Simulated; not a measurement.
**SF+ (triplet): correlated methods under varied settings at distance F1–S2 = 2.723 Å**

What do other methods and options give for SF+ (triplet) at this geometry, and how long do they take?

Method: the settings change from run to run; program: unnamed code, Gaussian basis.

23 further runs of the same task are left out: 7 for a known fault of the program, 11 that didn't finish, 5 set aside as unsound or not needed. Runs told in other sessions of the task aren't counted.

## Step 1: The geometry

The geometry derives from a PBE0/def2-TZVP stationary point (not a proven minimum). One bond is set to the value named and the two fragments are kept rigid.

2 atoms, charge 1, spin multiplicity 3.

Atoms are counted from 1 here; the program's logs count them from 0.

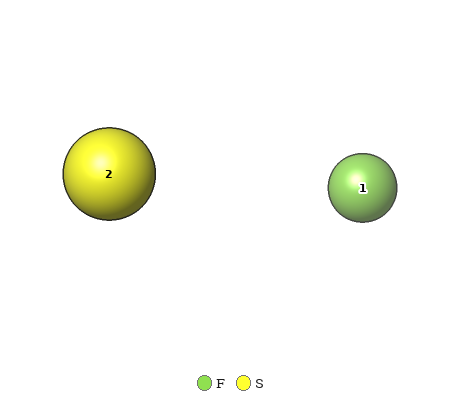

The structure; fluorine green, sulfur yellow; atoms are numbered from 1 in the order of the file.

## Step 2: CCSD/STO-3G

in.yaml reads:

```yaml
crystal:
  periodic: [false, false, false]
  atoms:
    - {symbol: F, position_ang: [0.000000, 0.000000, 0.000000]}
    - {symbol: S, position_ang: [0.000000, 0.000000, 2.723000]}
basis:
  gaussian: {orbitals: STO-3G}
total_charge: 1
magnetization: {spin_polarized: true, initial_magnetization: 2}
hamiltonian: {xc: {name: B3LYP}, pseudopotentials: {relativity: scalar}}
correlation: {method: ccsd, electrons: outside_noble_gas}
output: {forces: true}
```

On the command line:

```console
dft run in.yaml --threads 1 --pin off --events-out ev --progress --plain --max-ram 2393MiB
```

What it wrote, shortened:

```text
Functional definition: B3LYP
  name "B3LYP"
  cite "Stephens, Devlin, Chabalowski & Frisch, J. Phys. Chem. 98, 11623 (1994) doi:10.1021/j100096a001"
  cite "Becke, Phys. Rev. A 38, 3098 (1988) doi:10.1103/PhysRevA.38.3098"
  cite "Lee, Yang & Parr, Phys. Rev. B 37, 785 (1988) doi:10.1103/PhysRevB.37.785"
  cite "Vosko, Wilk & Nusair, Can. J. Phys. 58, 1200 (1980) doi:10.1139/p80-159"
[...]
155 factors; integrals over basis functions are off by at most 1.6e-5 eV
[...]
mean field -13404.32792445 eV, -492.5999654436 hartree, gradient 6.8e-8 eV, S^2 2.998573; 12 other end points of the search recorded, 0 dependent functions left out
6 core orbitals not correlated: weight in the atoms' cores, before any rotation towards them, 1.000 or more for the frozen orbitals, at most 0.000 for the correlated occupied ones
reference -13382.00600705 eV, -491.7796501096 hartree; 7, 5 occupied and 1, 3 virtual orbitals, 155 factors
second order -0.01905216 eV of doubles, -0.54313217 eV of singles
cycle   1  -0.72402368 eV  change   -2.1e-1 eV  update   8.5e-2
[...]
cycle  14  -0.87520156 eV  change   -1.4e-7 eV  update   5.4e-8
WARN: these amplitudes may be one of several solutions (largest doubles amplitude 0.12, level shift 1.08 eV)
[...]
Total energy: -13382.88120861 eV, -491.8118131737 hartree
Relativity: scalar
Atom 0 at     0.000000     0.000000     0.000000 Å, force    -0.000000    -0.000000    -0.004567 eV/Å
Atom 1 at     0.000000     0.000000     2.723000 Å, force     0.000000     0.000000     0.004567 eV/Å
Dipole moment:    -0.000000    -0.000000     0.942058 e Å
```

Wall time 4.5 s (1 thread of Arm Neoverse V1, shared host).

From the report: ⟨S²⟩ of the determinant 2.999 (pure triplet: 2.00); correlation -0.8752 eV; T1 0.069; largest double amplitude 0.12. The determinant of CCSD (⟨S²⟩ 3.00) is far from a pure spin state, so its energy mixes those of several spin states; that is harmless only where they are near-degenerate. The orbitals are Kohn-Sham ones, so correlation energy and T1 don't compare with those on Hartree-Fock orbitals. The report flags that the cluster equations may have other roots.

## Step 3: CASCI(4,8)/6-31G

in.yaml reads:

```yaml
crystal:
  periodic: [false, false, false]
  atoms:
    - {symbol: F, position_ang: [0.000000, 0.000000, 0.000000]}
    - {symbol: S, position_ang: [0.000000, 0.000000, 2.723000]}
basis:
  gaussian: {orbitals: 6-31G}
total_charge: 1
magnetization: {spin_polarized: false, initial_magnetization: 2}
correlation: {active_space: {window: {electrons: 4, orbitals: 8}, fixed_orbitals: true}}
```

Same command.

What it wrote, shortened:

```text
Functional definition: HF
  name "HF"
  cite "Fock, Z. Phys. 61, 126 (1930) doi:10.1007/BF01340294"
  parent pbe
[...]
218 factors; integrals over basis functions are off by at most 2.1e-4 eV
[...]
mean field -13507.52256328 eV, -496.3922984731 hartree, gradient 3.8e-6 eV, S^2 2.000000; 20 other end points of the search recorded, 0 dependent functions left out
reference -13507.52256328 eV, -496.3922984731 hartree; 13, 11 occupied and 9, 11 virtual orbitals, 218 factors
state -13510.45024892 eV, -496.4998889356 hartree
Total energy: -13510.45024892 eV, -496.4998889356 hartree
```

Wall time 0.69 s (1 thread of Arm Neoverse V1, shared host).

From the report: 192 determinants; active occupations 1.04, 1.00, 1.00, 0.96, 0.00, 0.00, 0.00, 0.00.

## Step 4: CCSDT(Q)/cc-pVDZ

in.yaml reads:

```yaml
crystal:
  periodic: [false, false, false]
  atoms:
    - {symbol: F, position_ang: [0.000000, 0.000000, 0.000000]}
    - {symbol: S, position_ang: [0.000000, 0.000000, 2.723000]}
basis:
  gaussian: {orbitals: cc-pVDZ}
total_charge: 1
magnetization: {spin_polarized: false, initial_magnetization: 2}
hamiltonian: {xc: {name: PBE}}
correlation: {method: ccsdt_q, electrons: outside_noble_gas}
```

Launched as before.

What it wrote, shortened:

```text
Functional definition: PBE
  name "PBE"
  cite "Perdew, Burke & Ernzerhof, Phys. Rev. Lett. 77, 3865 (1996) doi:10.1103/PhysRevLett.77.3865"
  parent pbe
[...]
531 factors; integrals over basis functions are off by at most 6.4e-8 eV
[...]
mean field -13528.34326186 eV, -497.1574450330 hartree, gradient 6.1e-6 eV, S^2 2.000000; 11 other end points of the search recorded, 0 dependent functions left out
[...]
unrestricted determinant -13510.33014702 eV, -496.4954752725 hartree, S^2 3.0296
6 core orbitals not correlated: weight in the atoms' cores, before any rotation towards them, 1.000 or more for the frozen orbitals, at most 0.000 for the correlated occupied ones
reference -13503.75914249 eV, -496.2539953098 hartree; 7, 5 occupied and 19, 21 virtual orbitals, 531 factors
second order -13.13682019 eV of doubles, -1.52047268 eV of singles
cycle   1  -10.25063946 eV  change   -7.8e-1 eV  update   1.5e-1
[...]
cycle  60  -14.04900528 eV  change    2.2e-7 eV  update   1.7e-7
perturbative correction -0.10433867 eV, -0.0038343755 hartree
WARN: these amplitudes may be one of several solutions (largest doubles amplitude 0.49, level shift 11.84 eV)
Total energy: -13517.91248644 eV, -496.7741211064 hartree
```

Run time: 43 s. Hardware: 1 thread of Arm Neoverse V1, shared host; peak memory 0.48 GiB.

From the report: correlation -14.1533 eV; T1 0.157; largest double amplitude 0.49. The orbitals are Kohn-Sham ones, so correlation energy and T1 don't compare with those on Hartree-Fock orbitals. The report flags that the cluster equations may have other roots.

## Step 5: All runs side by side

Where basis and cores are those of an earlier FCI/6-31G run (-13513.1018 eV), and the records show the same count of frozen orbitals and kind of state, the miss against it is given; a blank cell means that this couldn't be shown. † marks a result that the program doubts.

```csv
level,correlated,functions,energy (eV),from FCI (meV),time
"CCSD/STO-3G (on B3LYP orbitals, relativity set) †",outside noble gas,14,-13382.8812,,4.5 s
"CASCI(4,8)/6-31G",,22,-13510.4502,2651.5,0.69 s
CCSDT(Q)/cc-pVDZ (on PBE orbitals) †,outside noble gas,32,-13517.9125,,43 s
```

## Step 6: Summary of results

| quantity | value |
| --- | --- |
| runs | 3 |
| quickest | CASCI(4,8)/6-31G, 0.69 s |
| slowest | CCSDT(Q)/cc-pVDZ (on PBE orbitals) †, 43 s |

Total energies in different bases, with other cores or another treatment of relativity can't be set against each other. CCSDT(Q)/cc-pVDZ (on PBE orbitals) † took 62 times as long as CASCI(4,8)/6-31G; the jobs differ in more than the method. Hartree-Fock, CASSCF and CASCI lack dynamic correlation by design.
